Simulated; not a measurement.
**C$_{2}$B (charge +1): single-point calculation**

System: C$_{2}$B, charge +1.
Method: RKS PBE0-D4/def2-TZVP.

The geometry comes from this level: PBE0-D4/def2-TZVP.

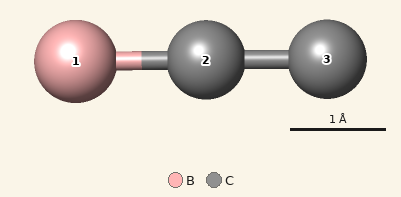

Fig. 1: The input geometry (ball-and-stick view, seen at a tilt; atoms are numbered from 1 in the order of the input).

### The input
```yaml
crystal:
  periodic: [false, false, false]
  atoms:
    - {symbol: B, position_ang: [-1.023817, 0.851417, 0.148522]}
    - {symbol: C, position_ang: [0.026549, -0.017868, -0.003460]}
    - {symbol: C, position_ang: [0.997278, -0.833559, -0.145062]}
basis:
  gaussian: {orbitals: def2-TZVP}
total_charge: 1
hamiltonian: {xc: pbe0, dispersion: d4}
output: {orbitals: {seedname: orbitals}}
```

Run on 4 threads of Arm Neoverse V1, 23 GiB of memory available, shared host.

Run as:
```bash
dft run in.yaml --threads 4 --pin off --events-out ev --progress --plain --max-ram 3916MiB
```

### What the program printed
```
Functional definition: PBE0
  name "PBE0"
  cite "Adamo & Barone, J. Chem. Phys. 110, 6158 (1999) doi:10.1063/1.478522"
  cite "Perdew, Burke & Ernzerhof, Phys. Rev. Lett. 77, 3865 (1996) doi:10.1103/PhysRevLett.77.3865"
  parent pbe
  parameter a = 0.25
  parameter kappa = 0.804
  parameter beta = 0.06672455060314922
  exchange = (1 - a)*pbe_x(kappa = kappa, mu = beta*pi^2/3) + a*exact_x
  correlation = pbe_c(beta = beta)
529 factors; their error is unknown
mean field evaluation 1: about -2710.5648 eV, gradient 7.5e1 eV
mean field evaluation 2: about -2557.4819 eV, gradient 1.9e2 eV
mean field evaluation 4: about -2694.3998 eV, gradient 9.1e1 eV
mean field evaluation 8: about -2727.3153 eV, gradient 1.6e1 eV
mean field evaluation 16: about -2725.2042 eV, gradient 2.2e1 eV
mean field -2728.01363841 eV, -100.2526520975 hartree, gradient 6.5e-5 eV, S^2 0.000000; 2 other end points of the search recorded, 0 dependent functions left out
reference -2728.01366614 eV, -100.2526531167 hartree; 8, 8 occupied and 85, 85 virtual orbitals, 529 factors
Total energy: -2728.04470850 eV, -100.2537939023 hartree
```

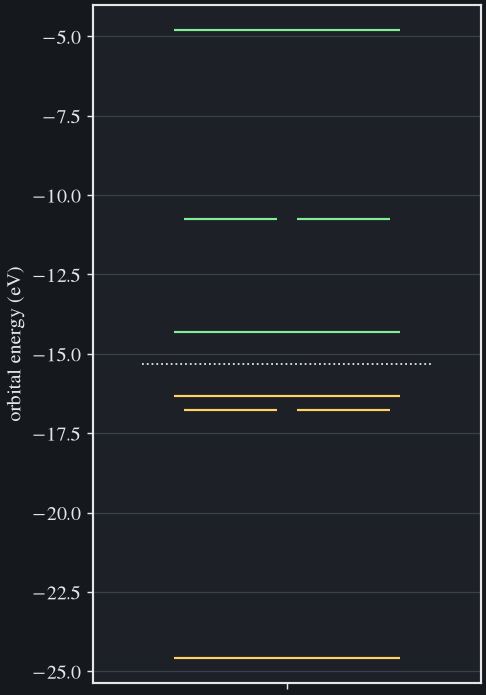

Fig. 2: Orbital energies near the frontier; the dotted line parts filled from empty levels, and levels within 0.02 eV of each other stand side by side. Highest filled −16.33 eV, lowest empty −14.30 eV, 2.03 eV apart.

### Results in brief

```tsv
quantity	value
outcome	converged
total energy	−2728.0447 eV
mean-field energy	−2728.0137 eV
dispersion energy	−0.0310 eV
SCF solution under orbital rotations	stable
HOMO	−16.33 eV
LUMO	−14.30 eV
peak memory	0.13 GiB
```

Cost: the PBE0-D4/def2-TZVP single point behind this (3 atoms in its input) took 0.45 s of wall time on 4 threads of Arm Neoverse V1. The machine was shared with other jobs. The program was a development build.
